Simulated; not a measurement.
# Molecular dynamics, with input and output: AlSiNH₆SO (part 1 of 3)

AlSiNH₆SO, SMILES [NH2][Al]([SH])[O][SiH3], computed with RKS PBE/6-31G*.

The geometry comes from this level: PBE0-D4/def2-TZVP.

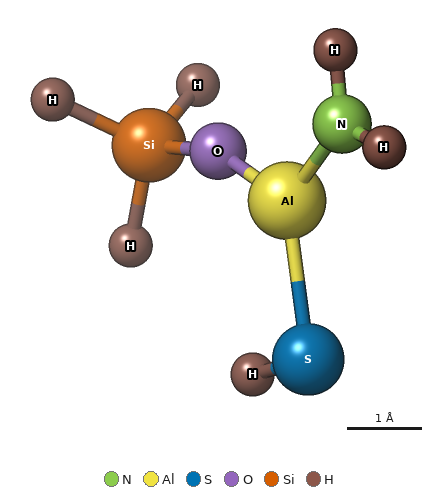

Figure 1. The starting structure (ball-and-stick view, seen at a tilt). Sticks mark near contacts.

Summary:

```csv
quantity,value
outcome,finished
mean temperature over the second half,410 K
trajectory,"50 steps, 25 fs"
ensemble,nvt_langevin
temperature in the input,700 K
time step,0.5 fs
potential energy (last step),−28930.2547 eV
SCF solution under orbital rotations (last step),stable
largest force (length of the vector) (last step),2.314 eV/Å
dipole moment (last step),1.17 D
hardware,"4 threads of AMD EPYC, 15 GiB of memory available, shared host"
wall time,27 s (CPU time 97 s)
peak memory,0.48 GiB
```

So short a trajectory is not equilibrated. The logged temperature at the start can lie below the typed one, since it is counted over all degrees of freedom. The temperature stays far from the 700 K of the thermostat over the second half: the run isn't equilibrated.

Input file:
```yaml
crystal:
  periodic: [false, false, false]
  atoms:
    - {symbol: N, position_ang: [-1.162574, 2.278122, 0.047979]}
    - {symbol: Al, position_ang: [-0.049165, 0.994496, -0.388588]}
    - {symbol: S, position_ang: [1.467382, 1.340564, -1.914716]}
    - {symbol: O, position_ang: [-0.155986, -0.501500, 0.373817]}
    - {symbol: Si, position_ang: [0.186528, -2.044888, 0.740802]}
    - {symbol: H, position_ang: [-1.168998, 3.199317, -0.356451]}
    - {symbol: H, position_ang: [-1.885749, 2.189348, 0.742213]}
    - {symbol: H, position_ang: [1.948357, 0.091028, -1.794633]}
    - {symbol: H, position_ang: [0.551011, -2.158682, 2.177360]}
    - {symbol: H, position_ang: [1.328820, -2.537593, -0.079791]}
    - {symbol: H, position_ang: [-0.994426, -2.907112, 0.472607]}
basis:
  gaussian: {orbitals: "6-31G*"}
hamiltonian: {xc: {name: PBE}}
md: {timestep: 0.5 fs, n_steps: 50, ensemble: nvt_langevin, temperature: 700, initial_velocities: maxwell_boltzmann, friction: 0.01, seed: 321}
```

Launched with:
```bash
dft run in.yaml --threads 4 --pin off --events-out ev --progress --plain --max-ram 10444MiB
```

Output:
```
Functional definition: PBE
  name "PBE"
  cite "Perdew, Burke & Ernzerhof, Phys. Rev. Lett. 77, 3865 (1996) doi:10.1103/PhysRevLett.77.3865"
  parent pbe
  parameter kappa = 0.804
  parameter beta = 0.06672455060314922
  exchange = pbe_x(kappa = kappa, mu = beta*pi^2/3)
  correlation = pbe_c(beta = beta)
1207 factors; their error is unknown
mean field evaluation 1: about -28915.6689 eV, gradient 8.9e1 eV
mean field evaluation 2: about -28843.7815 eV, gradient 1.9e2 eV
mean field evaluation 4: about -28929.9792 eV, gradient 1.8e1 eV
mean field evaluation 8: about -28930.8484 eV, gradient 7.3e-2 eV
mean field evaluation 16: about -28930.7786 eV, gradient 2.5e-5 eV
mean field -28930.77862969 eV, -1063.1865046551 hartree, gradient 2.5e-5 eV, S^2 0.000000; 0 other end points of the search recorded, 0 dependent functions left out
the calculation of the forces begins
reference -28930.77867602 eV, -1063.1865063578 hartree; 32, 32 occupied and 67, 67 virtual orbitals, 1207 factors
md step     0: t =     0.00 fs  T =   636.4 K  F+E_penalty+E_count = -28930.77862969 eV  E_kin = 0.904820 eV  (28 SCF iters)
these checks for a lower state are left out or cut short: starts, cluster_reference, orbital_swaps, neighbouring_geometries, increment
1207 factors; their error is unknown
mean field -28930.76146514 eV, -1063.1858738693 hartree, gradient 1.3e-5 eV, S^2 0.000000; 0 other end points of the search recorded, 0 dependent functions left out
the calculation of the forces begins
reference -28930.76151151 eV, -1063.1858755735 hartree; 32, 32 occupied and 67, 67 virtual orbitals, 1207 factors
md step     1: t =     0.50 fs  T =   626.3 K  F+E_penalty+E_count = -28930.76146514 eV  E_kin = 0.890547 eV  (30 SCF iters)
[... from here on the SCF iterations and repeated set-up lines of each step are left out, up to the last step ...]
md step     2: t =     1.00 fs  T =   563.5 K  F+E_penalty+E_count = -28930.73289767 eV  E_kin = 0.801189 eV  (28 SCF iters)
md step     3: t =     1.50 fs  T =   577.3 K  F+E_penalty+E_count = -28930.70048098 eV  E_kin = 0.820785 eV  (30 SCF iters)
md step     4: t =     2.00 fs  T =   530.1 K  F+E_penalty+E_count = -28930.67002966 eV  E_kin = 0.753662 eV  (30 SCF iters)
md step     5: t =     2.50 fs  T =   507.8 K  F+E_penalty+E_count = -28930.64159817 eV  E_kin = 0.722083 eV  (30 SCF iters)
md step     6: t =     3.00 fs  T =   481.1 K  F+E_penalty+E_count = -28930.61330324 eV  E_kin = 0.684091 eV  (30 SCF iters)
md step     7: t =     3.50 fs  T =   471.3 K  F+E_penalty+E_count = -28930.58754261 eV  E_kin = 0.670156 eV  (30 SCF iters)
md step     8: t =     4.00 fs  T =   455.2 K  F+E_penalty+E_count = -28930.56365785 eV  E_kin = 0.647284 eV  (29 SCF iters)
md step     9: t =     4.50 fs  T =   442.3 K  F+E_penalty+E_count = -28930.53660378 eV  E_kin = 0.628955 eV  (30 SCF iters)
md step    10: t =     5.00 fs  T =   454.4 K  F+E_penalty+E_count = -28930.50722122 eV  E_kin = 0.646122 eV  (30 SCF iters)
md step    11: t =     5.50 fs  T =   468.8 K  F+E_penalty+E_count = -28930.47771939 eV  E_kin = 0.666532 eV  (31 SCF iters)
md step    12: t =     6.00 fs  T =   464.3 K  F+E_penalty+E_count = -28930.45246300 eV  E_kin = 0.660140 eV  (30 SCF iters)
md step    13: t =     6.50 fs  T =   485.5 K  F+E_penalty+E_count = -28930.43287688 eV  E_kin = 0.690291 eV  (31 SCF iters)
md step    14: t =     7.00 fs  T =   474.1 K  F+E_penalty+E_count = -28930.41756700 eV  E_kin = 0.674115 eV  (31 SCF iters)
md step    15: t =     7.50 fs  T =   481.6 K  F+E_penalty+E_count = -28930.40462189 eV  E_kin = 0.684755 eV  (31 SCF iters)
md step    16: t =     8.00 fs  T =   446.4 K  F+E_penalty+E_count = -28930.39557734 eV  E_kin = 0.634691 eV  (31 SCF iters)
md step    17: t =     8.50 fs  T =   443.8 K  F+E_penalty+E_count = -28930.39458320 eV  E_kin = 0.631056 eV  (30 SCF iters)
md step    18: t =     9.00 fs  T =   428.8 K  F+E_penalty+E_count = -28930.39934258 eV  E_kin = 0.609728 eV  (29 SCF iters)
md step    19: t =     9.50 fs  T =   446.7 K  F+E_penalty+E_count = -28930.40830222 eV  E_kin = 0.635132 eV  (31 SCF iters)
md step    20: t =    10.00 fs  T =   453.7 K  F+E_penalty+E_count = -28930.41461441 eV  E_kin = 0.645156 eV  (30 SCF iters)
md step    21: t =    10.50 fs  T =   436.0 K  F+E_penalty+E_count = -28930.41502849 eV  E_kin = 0.619890 eV  (31 SCF iters)
md step    22: t =    11.00 fs  T =   450.1 K  F+E_penalty+E_count = -28930.41327793 eV  E_kin = 0.639955 eV  (30 SCF iters)
md step    23: t =    11.50 fs  T =   448.6 K  F+E_penalty+E_count = -28930.41354890 eV  E_kin = 0.637799 eV  (30 SCF iters)
md step    24: t =    12.00 fs  T =   413.3 K  F+E_penalty+E_count = -28930.41551488 eV  E_kin = 0.587669 eV  (30 SCF iters)
md step    25: t =    12.50 fs  T =   407.2 K  F+E_penalty+E_count = -28930.41775185 eV  E_kin = 0.578957 eV  (30 SCF iters)
md step    26: t =    13.00 fs  T =   389.4 K  F+E_penalty+E_count = -28930.42311671 eV  E_kin = 0.553644 eV  (30 SCF iters)
md step    27: t =    13.50 fs  T =   414.2 K  F+E_penalty+E_count = -28930.42961152 eV  E_kin = 0.588932 eV  (31 SCF iters)
md step    28: t =    14.00 fs  T =   425.4 K  F+E_penalty+E_count = -28930.43349167 eV  E_kin = 0.604897 eV  (31 SCF iters)
md step    29: t =    14.50 fs  T =   441.7 K  F+E_penalty+E_count = -28930.43267349 eV  E_kin = 0.628084 eV  (31 SCF iters)
md step    30: t =    15.00 fs  T =   438.5 K  F+E_penalty+E_count = -28930.42656646 eV  E_kin = 0.623512 eV  (31 SCF iters)
md step    31: t =    15.50 fs  T =   478.3 K  F+E_penalty+E_count = -28930.41406693 eV  E_kin = 0.680098 eV  (31 SCF iters)
md step    32: t =    16.00 fs  T =   472.5 K  F+E_penalty+E_count = -28930.39398734 eV  E_kin = 0.671870 eV  (31 SCF iters)
md step    33: t =    16.50 fs  T =   475.5 K  F+E_penalty+E_count = -28930.37006504 eV  E_kin = 0.676129 eV  (31 SCF iters)
md step    34: t =    17.00 fs  T =   429.1 K  F+E_penalty+E_count = -28930.34472446 eV  E_kin = 0.610083 eV  (31 SCF iters)
md step    35: t =    17.50 fs  T =   409.5 K  F+E_penalty+E_count = -28930.31986546 eV  E_kin = 0.582181 eV  (32 SCF iters)
md step    36: t =    18.00 fs  T =   420.8 K  F+E_penalty+E_count = -28930.29700704 eV  E_kin = 0.598268 eV  (32 SCF iters)
md step    37: t =    18.50 fs  T =   404.8 K  F+E_penalty+E_count = -28930.27493781 eV  E_kin = 0.575523 eV  (30 SCF iters)
md step    38: t =    19.00 fs  T =   383.9 K  F+E_penalty+E_count = -28930.25353729 eV  E_kin = 0.545865 eV  (31 SCF iters)
md step    39: t =    19.50 fs  T =   403.5 K  F+E_penalty+E_count = -28930.23691732 eV  E_kin = 0.573779 eV  (32 SCF iters)
md step    40: t =    20.00 fs  T =   407.4 K  F+E_penalty+E_count = -28930.22629006 eV  E_kin = 0.579264 eV  (31 SCF iters)
md step    41: t =    20.50 fs  T =   375.4 K  F+E_penalty+E_count = -28930.22038048 eV  E_kin = 0.533790 eV  (31 SCF iters)
md step    42: t =    21.00 fs  T =   361.6 K  F+E_penalty+E_count = -28930.22310141 eV  E_kin = 0.514075 eV  (32 SCF iters)
md step    43: t =    21.50 fs  T =   375.4 K  F+E_penalty+E_count = -28930.23248843 eV  E_kin = 0.533836 eV  (32 SCF iters)
md step    44: t =    22.00 fs  T =   390.6 K  F+E_penalty+E_count = -28930.24475784 eV  E_kin = 0.555358 eV  (32 SCF iters)
md step    45: t =    22.50 fs  T =   379.6 K  F+E_penalty+E_count = -28930.25722320 eV  E_kin = 0.539686 eV  (32 SCF iters)
md step    46: t =    23.00 fs  T =   405.8 K  F+E_penalty+E_count = -28930.26624049 eV  E_kin = 0.576976 eV  (32 SCF iters)
md step    47: t =    23.50 fs  T =   398.4 K  F+E_penalty+E_count = -28930.26910485 eV  E_kin = 0.566480 eV  (32 SCF iters)
md step    48: t =    24.00 fs  T =   367.8 K  F+E_penalty+E_count = -28930.26658665 eV  E_kin = 0.522995 eV  (32 SCF iters)
md step    49: t =    24.50 fs  T =   389.5 K  F+E_penalty+E_count = -28930.26113375 eV  E_kin = 0.553885 eV  (32 SCF iters)
these checks for a lower state are left out or cut short: starts, cluster_reference, orbital_swaps, neighbouring_geometries, increment
1207 factors; their error is unknown
mean field -28930.25461857 eV, -1063.1672476017 hartree, gradient 4.7e-6 eV, S^2 0.000000; 0 other end points of the search recorded, 0 dependent functions left out
the calculation of the forces begins
reference -28930.25466682 eV, -1063.1672493748 hartree; 32, 32 occupied and 67, 67 virtual orbitals, 1207 factors
1207 factors; their error is unknown
mean field evaluation 416: about -28930.3235 eV, gradient 1.7e-1 eV
mean field -28930.25461857 eV, -1063.1672476017 hartree, gradient 7.8e-6 eV, S^2 0.000000; 1 other end points of the search recorded, 0 dependent functions left out
the calculation of the forces begins
reference -28930.25466682 eV, -1063.1672493748 hartree; 32, 32 occupied and 67, 67 virtual orbitals, 1207 factors
md step    50: t =    25.00 fs  T =   425.2 K  F+E_penalty+E_count = -28930.25461857 eV  E_kin = 0.604531 eV  (30 SCF iters)
```

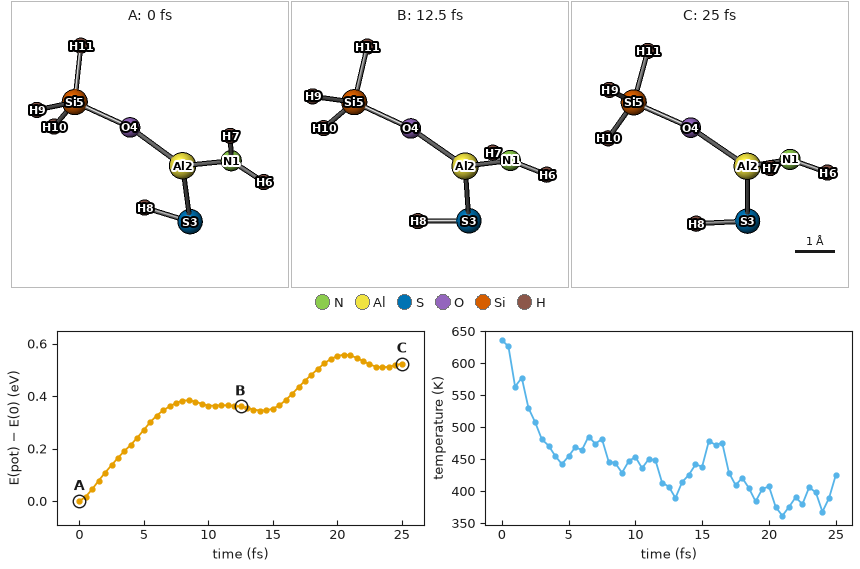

Figure 2. Frames of the molecular dynamics (ball-and-stick, seen at a tilt) above the curves, on which the letters mark them. The trajectory kept here has 51 frames over 25 fs. The temperature starts at 636 K, ranges from 362 to 636 K and averages 410 K over the second half. The potential energy ends 0.524 eV above its first value. After an unweighted best fit of the last frame on the first, the root-mean-square displacement is 0.43 Å, and H7 has moved furthest (0.97 Å).

```
Total energy: -28930.25466682 eV, -1063.1672493748 hartree
Atom 0 at    -1.243598     2.232507     0.243918 Å, force     0.169274     0.607301     0.717739 eV/Å
Atom 1 at    -0.109416     1.034050    -0.486819 Å, force    -0.791684    -1.246338     1.781983 eV/Å
Atom 2 at     1.438900     1.292535    -1.938507 Å, force     0.253589     0.767869    -1.193639 eV/Å
Atom 3 at    -0.144457    -0.509100     0.398871 Å, force     0.436296     0.795661    -0.665370 eV/Å
Atom 4 at     0.281886    -2.109896     0.688316 Å, force    -1.412764     1.399823    -0.642435 eV/Å
Atom 5 at    -1.545332     3.157127    -0.098320 Å, force     0.282064    -0.457299    -0.142256 eV/Å
Atom 6 at    -1.028359     2.360922     1.261198 Å, force    -0.394739    -0.279185    -0.754902 eV/Å
Atom 7 at     2.211695     0.434561    -1.273785 Å, force     0.411874    -0.609096     0.295009 eV/Å
Atom 8 at     0.016882    -2.235687     2.154454 Å, force     0.543167    -0.445413     0.159561 eV/Å
Atom 9 at     1.646325    -2.373732     0.106222 Å, force     0.028928    -0.292455     0.346574 eV/Å
Atom 10 at    -0.795286    -2.922707    -0.012032 Å, force     0.473995    -0.240868     0.097737 eV/Å
Dipole moment:     0.094234     0.138879     0.177874 e Å
```

Trajectory as extended XYZ (Å, eV, eV/Å), 51 frames, from step=0 to step=50:
```
11
Properties=species:S:1:pos:R:3:forces:R:3 step=0 time_fs=0.0 energy=-28930.77863 temperature=636.4
N    -1.1626    2.2781    0.0480   -0.0060   0.0104   0.0008
Al   -0.0492    0.9945   -0.3886    0.1708   0.3683  -0.3175
S     1.4674    1.3406   -1.9147    0.0947   0.4395  -0.2812
O    -0.1560   -0.5015    0.3738   -0.2831   0.1772   0.1838
Si    0.1865   -2.0449    0.7408    0.1170  -0.6242   0.1614
H    -1.1690    3.1993   -0.3565    0.0103   0.5209  -0.2412
H    -1.8857    2.1893    0.7422   -0.4009  -0.0675   0.3930
H     1.9484    0.0910   -1.7946    0.1895  -0.3957   0.0045
H     0.5510   -2.1587    2.1774    0.0823  -0.0753   0.2627
H     1.3288   -2.5376   -0.0798    0.2159  -0.1471  -0.1289
H    -0.9944   -2.9071    0.4726   -0.1904  -0.2064  -0.0373
11
Properties=species:S:1:pos:R:3:forces:R:3 step=1 time_fs=0.5 energy=-28930.76146 temperature=626.3
N    -1.1611    2.2767    0.0479    0.0619  -0.0745  -0.0383
Al   -0.0511    0.9947   -0.3907    0.2230   0.4025  -0.3618
S     1.4665    1.3398   -1.9133    0.0829   0.4928  -0.3096
O    -0.1550   -0.4982    0.3735   -0.2494  -0.0116   0.2708
Si    0.1861   -2.0453    0.7399    0.5320  -0.4764   0.2519
H    -1.1898    3.1982   -0.3408    0.0901   0.7508  -0.4210
H    -1.8639    2.1940    0.7549   -0.6043  -0.1854   0.6434
H     1.9600    0.0994   -1.7760    0.2155  -0.4509   0.0105
H     0.5611   -2.1812    2.1806   -0.0027  -0.0124   0.1327
H     1.3412   -2.5510   -0.0681    0.1199  -0.0578  -0.0970
H    -0.9744   -2.8999    0.4565   -0.4689  -0.3772  -0.0817
11
Properties=species:S:1:pos:R:3:forces:R:3 step=2 time_fs=1.0 energy=-28930.73290 temperature=563.5
N    -1.1599    2.2754    0.0482    0.0873  -0.0847  -0.0767
Al   -0.0528    0.9949   -0.3929    0.2617   0.4498  -0.4031
S     1.4658    1.3389   -1.9121    0.0861   0.5101  -0.3353
O    -0.1542   -0.4950    0.3728   -0.2180  -0.1987   0.3565
Si    0.1857   -2.0454    0.7390    0.9330  -0.3506   0.3546
H    -1.2106    3.1983   -0.3269    0.1537   0.8791  -0.5497
H    -1.8437    2.1979    0.7683   -0.7372  -0.2873   0.8372
H     1.9718    0.1063   -1.7574    0.2272  -0.4694   0.0138
H     0.5710   -2.2038    2.1839   -0.0870   0.0555   0.0062
H     1.3525   -2.5656   -0.0561    0.0309   0.0336  -0.0715
H    -0.9547   -2.8954    0.4413   -0.7377  -0.5375  -0.1321
11
Properties=species:S:1:pos:R:3:forces:R:3 step=3 time_fs=1.5 energy=-28930.70048 temperature=577.3
N    -1.1592    2.2742    0.0485    0.0263  -0.0056  -0.0712
Al   -0.0544    0.9950   -0.3950    0.2953   0.5055  -0.4465
S     1.4651    1.3379   -1.9110    0.1157   0.4646  -0.3518
O    -0.1536   -0.4919    0.3720   -0.1881  -0.3892   0.4421
Si    0.1852   -2.0455    0.7381    1.3041  -0.2618   0.4722
H    -1.2315    3.2000   -0.3149    0.2078   0.8905  -0.6234
H    -1.8256    2.2012    0.7836   -0.7667  -0.3670   0.9290
H     1.9847    0.1112   -1.7402    0.2099  -0.4234   0.0100
H     0.5808   -2.2263    2.1879   -0.1762   0.1280  -0.1300
H     1.3642   -2.5810   -0.0431   -0.0590   0.1290  -0.0496
H    -0.9365   -2.8936    0.4260   -0.9690  -0.6706  -0.1809
11
Properties=species:S:1:pos:R:3:forces:R:3 step=4 time_fs=2.0 energy=-28930.67003 temperature=530.1
N    -1.1585    2.2730    0.0487   -0.1832   0.1946   0.0393
Al   -0.0561    0.9952   -0.3969    0.3314   0.5568  -0.4938
S     1.4645    1.3369   -1.9101    0.1632   0.3805  -0.3602
O    -0.1533   -0.4887    0.3714   -0.1571  -0.5844   0.5298
Si    0.1849   -2.0455    0.7375    1.6162  -0.2061   0.5791
H    -1.2527    3.2036   -0.3054    0.2604   0.7536  -0.6306
H    -1.8094    2.2035    0.8021   -0.6470  -0.4158   0.8492
H     1.9990    0.1150   -1.7235    0.1720  -0.3373   0.0002
H     0.5890   -2.2490    2.1924   -0.2613   0.2028  -0.2600
H     1.3754   -2.5966   -0.0301   -0.1434   0.2245  -0.0297
H    -0.9200   -2.8941    0.4103   -1.1512  -0.7693  -0.2233
11
Properties=species:S:1:pos:R:3:forces:R:3 step=5 time_fs=2.5 energy=-28930.64160 temperature=507.8
N    -1.1579    2.2721    0.0490   -0.4333   0.4574   0.1788
Al   -0.0574    0.9954   -0.3986    0.3600   0.6221  -0.5428
S     1.4639    1.3357   -1.9093    0.2352   0.2534  -0.3610
O    -0.1528   -0.4852    0.3708   -0.1233  -0.7995   0.6263
Si    0.1849   -2.0455    0.7371    1.8273  -0.1675   0.6582
H    -1.2718    3.2087   -0.2976    0.3114   0.5230  -0.5901
H    -1.7933    2.2048    0.8224   -0.4781  -0.4383   0.6894
H     2.0144    0.1172   -1.7073    0.1100  -0.2063  -0.0183
H     0.5939   -2.2710    2.1967   -0.3335   0.2740  -0.3656
H     1.3851   -2.6107   -0.0170   -0.2042   0.3079  -0.0204
H    -0.9063   -2.8955    0.3935   -1.2715  -0.8264  -0.2545
11
Properties=species:S:1:pos:R:3:forces:R:3 step=6 time_fs=3.0 energy=-28930.61330 temperature=481.1
N    -1.1570    2.2713    0.0498   -0.6533   0.7185   0.2992
Al   -0.0586    0.9955   -0.4000    0.3918   0.6917  -0.5986
S     1.4635    1.3344   -1.9085    0.3120   0.1239  -0.3575
O    -0.1524   -0.4814    0.3704   -0.0848  -1.0268   0.7275
Si    0.1854   -2.0455    0.7370    1.9349  -0.1602   0.7008
H    -1.2888    3.2138   -0.2908    0.3561   0.2777  -0.5316
H    -1.7760    2.2037    0.8426   -0.3345  -0.4412   0.5317
H     2.0304    0.1194   -1.6916    0.0418  -0.0721  -0.0400
H     0.5966   -2.2923    2.1998   -0.3928   0.3408  -0.4426
H     1.3932   -2.6249   -0.0038   -0.2463   0.3842  -0.0203
H    -0.8957   -2.8975    0.3760   -1.3249  -0.8365  -0.2685
```
